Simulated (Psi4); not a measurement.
**CClF3 (SMILES FC(F)(F)Cl) at r2SCAN/def2-SVPD**

What is the energy change on altering one bond length of CClF3 at r2SCAN/def2-SVPD? 

Program for the calculation: Psi4 1.11.

3 further runs of the same task are left out: 3 that didn't finish.

**The experiment to reproduce.**

From NIST CCCBDB, for the gas: dipole moment 0.5 D.

The runs below are set against these values where they give the same quantity.

### 1 The structure to begin with

The species is CClF3 (5 atoms), meant as a singlet with charge 0. SMILES: `FC(F)(F)Cl`. The shape is that of a PBE0-D4/def2-TZVP optimisation.

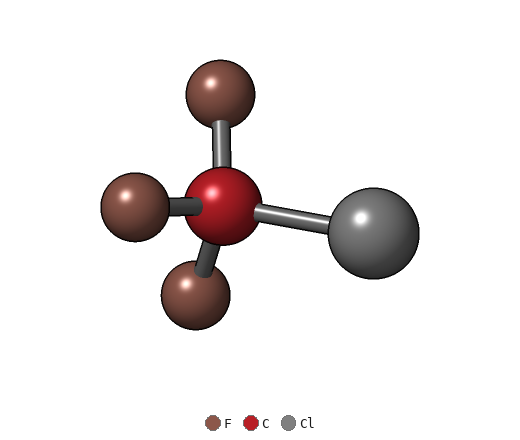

The structure, seen from a chosen angle (fluorine brown, carbon red, chlorine grey).

### 2 The energy at r2SCAN/def2-SVPD

Contents of cclf3.dat:

```
memory 1600 mb

molecule {
  0 1
  F      0.40383447     0.03609377     2.50596581
  C     -0.00415740    -0.15590241     0.04932185
  F     -2.36140177    -0.89686402    -0.31577324
  F      1.53389070    -1.88783640    -0.88533669
  Cl     0.52213133     2.76523624    -1.43241240
  units bohr
  symmetry c1
}

set globals {
  basis                def2-SVPD
  puream               true
  e_convergence        1e-09
  d_convergence        1e-08
  scf_type             pk
  dft_radial_points    99
  dft_spherical_points 590
}

E, wfn = energy("r2scan", return_wfn=True)
print_variables()
```

On the command line:

```
$ psi4 cclf3.dat cclf3.out -n 1
```

cclf3.out:

```text
[...]
  Running in c1 symmetry.
[...]
  Nuclear repulsion =  251.228625154447599
[...]
  Multiplicity = 1
[...]
  Nalpha       = 25
  Nbeta        = 25
[...]
    Number of basis functions: 116
[...]
   @RKS iter   1:  -797.21551288832336    1.14962e-01   4.17482e-03 ADIIS/DIIS
[...]
   @RKS iter  11:  -797.28726124906393   -6.82121e-13   1.46945e-09 DIIS
[...]
    Orbital Energies [Eh]
    ---------------------
    Doubly Occupied:
       1A   -101.221581     2A    -24.574495     3A    -24.574490
       4A    -24.574475     5A    -10.374314     6A     -9.419518
       7A     -7.171396     8A     -7.159930     9A     -7.159930
      10A     -1.312396    11A     -1.216029    12A     -1.216009
      13A     -0.865748    14A     -0.682059    15A     -0.603158
      16A     -0.603151    17A     -0.568640    18A     -0.469444
      19A     -0.469442    20A     -0.435495    21A     -0.435487
      22A     -0.406949    23A     -0.406038    24A     -0.331162
      25A     -0.331160
[...]
  @RKS Final Energy:  -797.28726124906393
   => Energetics <=
    Nuclear Repulsion Energy =            251.2286251544475988
    One-Electron Energy =               -1602.3873040261964888
    Two-Electron Energy =                 618.6960836154553363
    DFT Exchange-Correlation Energy =     -64.8246659927703917
    Empirical Dispersion Energy =           0.0000000000000000
    VV10 Nonlocal Energy =                  0.0000000000000000
    Total Energy =                       -797.2872612490639312
[...]
 Multipole Moments:
 ------------------------------------------------------------------------------------
     Multipole            Electronic (a.u.)      Nuclear  (a.u.)        Total (a.u.)
 ------------------------------------------------------------------------------------
 L = 1.  Multiply by 2.5417464519 to convert [e a0] to [Debye]
 Dipole X            :         -0.1361203            0.1522480            0.0161277
 Dipole Y            :         -0.7557708            0.8448433            0.0890725
 Dipole Z            :          0.3834231           -0.4285312           -0.0451081
 Magnitude           :                                                    0.1011373
[...]
```

Wall time 53 s (1 thread of Intel Xeon Platinum 8375C at 2.90GHz (Ice Lake), shared host); peak memory 0.68 GiB.

### 3 The distorted shape: energy and forces at r2SCAN/def2-SVPD

Contents of cclf3.json:

```json
{
  "schema_name": "qcschema_input",
  "schema_version": 1,
  "molecule": {
    "schema_name": "qcschema_molecule",
    "schema_version": 2,
    "symbols": ["F", "C", "F", "F", "Cl"],
    "geometry": [-0.01718139, -2.30073778, 3.69131353, -0.42517326, -2.49273395, 1.23466957, -2.78241763, -3.23369557, 0.86957448, 1.11287483, -4.22466794, 0.30001103, 0.52213133, 2.76523624, -1.4324124],
    "molecular_charge": 0,
    "molecular_multiplicity": 1,
    "fix_symmetry": "c1",
    "fix_com": true,
    "fix_orientation": true
  },
  "driver": "gradient",
  "model": {
    "method": "r2scan",
    "basis": "def2-SVPD"
  },
  "keywords": {
    "puream": true,
    "e_convergence": 1e-09,
    "d_convergence": 1e-08,
    "scf_type": "pk",
    "dft_radial_points": 99,
    "dft_spherical_points": 590,
    "scf_properties": ["LOWDIN_CHARGES", "MAYER_INDICES", "MULLIKEN_CHARGES"]
  }
}
```

On the command line:

```
$ psi4 --qcschema cclf3.json -n 1 --memory 1600MB
```

stdout:

```text
[...]
  Running in c1 symmetry.
[...]
  Nuclear repulsion =  205.325110075273813
[...]
  Multiplicity = 1
[...]
  Nalpha       = 25
  Nbeta        = 25
[...]
    Number of basis functions: 116
[...]
   @RKS iter   1:  -796.90860524052607   -2.68786e-02   5.13109e-03 ADIIS/DIIS
[...]
   @RKS iter  15:  -797.15451171229847   -9.02673e-11   9.36080e-09 DIIS
[...]
  @RKS Final Energy:  -797.15451171229847
   => Energetics <=
    Nuclear Repulsion Energy =            205.3251100752738125
    One-Electron Energy =               -1510.1822447129941338
    Two-Electron Energy =                 572.2841021598620728
    DFT Exchange-Correlation Energy =     -64.5814792344403230
    Empirical Dispersion Energy =           0.0000000000000000
    VV10 Nonlocal Energy =                  0.0000000000000000
    Total Energy =                       -797.1545117122984720
[...]
 Multipole Moments:
 ------------------------------------------------------------------------------------
     Multipole            Electronic (a.u.)      Nuclear  (a.u.)        Total (a.u.)
 ------------------------------------------------------------------------------------
 L = 1.  Multiply by 2.5417464519 to convert [e a0] to [Debye]
 Dipole X            :          8.6308664           -8.8553247           -0.2244582
 Dipole Y            :         54.5331589          -55.7792992           -1.2461403
 Dipole Z            :        -26.1729294           26.8050980            0.6321686
 Magnitude           :                                                    1.4152330
[...]
  Mulliken Charges: (a.u.)
   Center  Symbol    Alpha    Beta     Spin     Total
       1     F     4.66396  4.66396  0.00000 -0.32792
       2     C     2.36998  2.36998  0.00000  1.26004
       3     F     4.66398  4.66398  0.00000 -0.32795
       4     F     4.66398  4.66398  0.00000 -0.32796
       5    CL     8.63811  8.63811  0.00000 -0.27621
   Total alpha = 25.00000, Total beta = 25.00000, Total charge =  0.00000
  Lowdin Charges: (a.u.)
   Center  Symbol    Alpha    Beta     Spin     Total
       1     F     4.51239  4.51239  0.00000 -0.02478
[...]
  -Total Gradient:
     Atom            X                  Y                   Z
    ------   -----------------  -----------------  -----------------
       1       -0.002702232106    -0.022483630481     0.020643402895
       2        0.008528680777     0.047221703429    -0.023929153027
       3       -0.012735202238    -0.025861662299     0.010425413988
       4        0.001408162174    -0.029461147881     0.008355830525
       5        0.005558765176     0.030857155644    -0.015652140567
[...]
```

The result, in JSON:

```text
{
 "driver": "gradient",
 "model": {
  "method": "r2scan",
  "basis": "def2-SVPD"
 },
 "success": true,
 "return_result": [-0.002702232106177857, -0.022483630481388062, 0.020643402895398122, 0.008528680777173822, 0.04722170342860438, -0.023929153026773953, -0.01273520223833241, -0.025861662298755278, 0.010425413987892491, 0.0014081621736562466, -0.029461147880954053, 0.008355830525175356, 0.005558765175925828, 0.030857155644308208, -0.01565214056690284],
 "properties": {
  "calcinfo_nbasis": 116,
  "calcinfo_nmo": 116,
  "calcinfo_nalpha": 25,
  "calcinfo_nbeta": 25,
  "calcinfo_natom": 5,
  "nuclear_repulsion_energy": 205.3251100752738,
  "return_energy": -797.1545117122985,
  "return_gradient": [-0.002702232106177857, -0.022483630481388062, 0.020643402895398122, 0.008528680777173822, 0.04722170342860438, -0.023929153026773953, -0.01273520223833241, -0.025861662298755278, 0.010425413987892491, 0.0014081621736562466, -0.029461147880954053, 0.008355830525175356, 0.005558765175925828, 0.030857155644308208, -0.01565214056690284],
  "scf_one_electron_energy": -1510.1822447129941,
  "scf_two_electron_energy": 572.2841021598621,
  "scf_xc_energy": -64.58147923444032,
  "scf_dipole_moment": [-0.2244582345724737, -1.2461403116082082, 0.6321686125102879],
  "scf_total_energy": -797.1545117122985,
  "scf_total_gradient": [-0.002702232106177857, -0.022483630481388062, 0.020643402895398122, 0.008528680777173822, 0.04722170342860438, -0.023929153026773953, -0.01273520223833241, -0.025861662298755278, 0.010425413987892491, 0.0014081621736562466, -0.029461147880954053, 0.008355830525175356, 0.005558765175925828, 0.030857155644308208, -0.01565214056690284],
  "scf_iterations": 15
 }
}
```

Run time: 74 s. Hardware: 1 thread of Intel Xeon Platinum 8375C at 2.90GHz (Ice Lake), shared host; peak memory 0.68 GiB.

### 4 Results

Level: r2SCAN/def2-SVPD.

| quantity | value |
| --- | --- |
| first shape: total energy | -797.28726 Eh |
| first shape: dipole moment | 0.26 D |
| first shape: HOMO energy | -9.01 eV |
| first shape: LUMO energy | -0.96 eV |
| first shape: HOMO–LUMO gap | 8.05 eV |
| distorted shape: total energy | -797.15451 Eh |
| distorted shape: dipole moment | 3.60 D |
| distorted shape: HOMO energy | -7.51 eV |
| distorted shape: LUMO energy | -7.03 eV |
| distorted shape: HOMO–LUMO gap | 0.47 eV |
| distorted shape: largest force on an atom | 2.757 eV/Å |
| energy change with the C2–Cl5 bond stretched from 1.756 to 3.160 Å | 3.612 eV |

In words: One bond (distorted shape) is far stretched, which a spin-restricted single reference describes badly; a broken-symmetry solution may lie lower. With the C2–Cl5 bond stretched from 1.756 to 3.160 Å the energy rises by 3.61 eV (349 kJ/mol). The first shape isn't relaxed at this level, so the change isn't measured from a minimum. A restricted reference can't describe the breaking bond well at this length. The measured dipole moment is 0.50 D (NIST CCCBDB); the computed value is 0.24 D (49 %) too low. Mulliken charges (distorted shape) run from -0.33 on F4 to +1.26 on C2; in a basis this large or diffuse they mean little.
